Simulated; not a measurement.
# Atoms in AlPt

AlPt (space group Pm3̄m, No. 221), with a = 3.039 Å. This is the relaxed structure, by LDA.

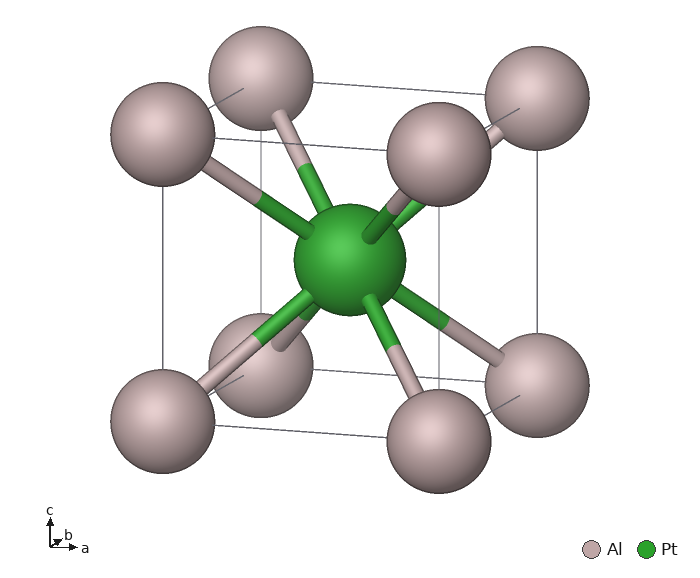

The frame is the conventional cell.

Each Al has eight Pt neighbours, 2.63 Å away, at the corners of a regular cube. Each Pt has eight Al and six Pt neighbours, eight at 2.63 Å and six at 3.04 Å.

The conventional cell holds 1 formula unit in 28.1 Å³, which makes a density of 13.14 g/cm³.

The run (cell relaxation, LDA, AlPt, 2 atoms, k-mesh 16×16×16, cutoff 420 eV) took 6.3 s on 4 threads of Arm Neoverse N1, shared host.
